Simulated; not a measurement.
# Real and imaginary parts of ε for SiO₂

Quartz (SiO₂), trigonal, space group P3₁21 (No. 152); a = 4.916 Å and c = 5.409 Å. The program computed the response with PBE, from independent transitions between the bands, on a mesh of 6 × 6 × 4 k-points, with Gaussian lines of 0.17 eV full width.

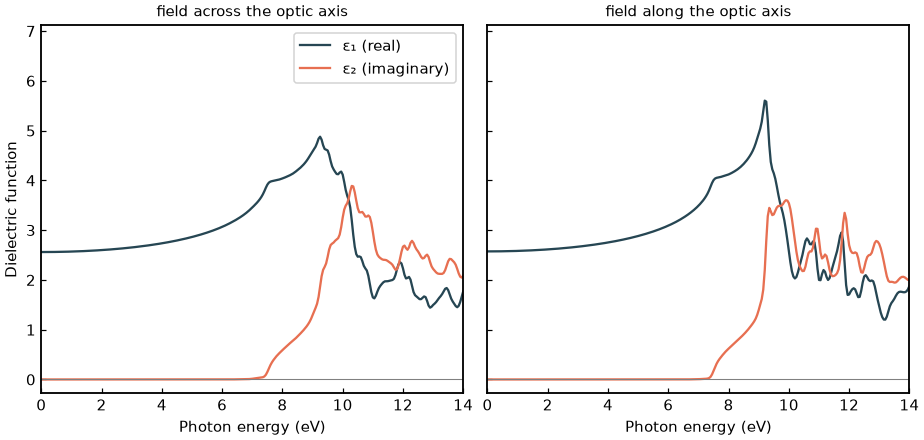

The curve of ε₁ starts from ε∞ = 2.56 with the field across the optic axis, which gives a refractive index of 1.60 for light well below the gap. ε₂ is largest at 10.3 eV, where it reaches 3.89, with further clear peaks at 12.3 and 13.6 eV. This ε₁ stays positive throughout the range shown. With the field along the optic axis, ε₁ starts from 2.57 (an index of 1.60). ε₂ is largest at 9.9 eV, where it reaches 3.60, with further clear peaks at 10.9, 11.9 and 12.9 eV. This ε₁ stays positive throughout the range shown. The smallest vertical gap on the mesh is 6.31 eV, yet ε₂ stays very small up to about 7.4 eV: the transitions in between are weak.

Small bumps, above all near the onset, can be left over from the k-mesh. No excitons are included, and in a crystal with so wide a gap they dominate the measured onset. Local fields are left out too. The smallest gap of all, 6.00 eV on the mesh, is indirect; the weak absorption that sets in there needs phonons and is missing here. PBE as a rule gives too small gaps, so direct absorption probably starts at a higher energy in the real crystal.

Run time: 27 s on 4 threads of Intel Xeon Platinum 8375C at 2.90GHz (Ice Lake), shared host (SCF and optical response, PBE, SiO2, 9 atoms, k-mesh 6×6×5, cutoff 420 eV, dense mesh 6×6×4).
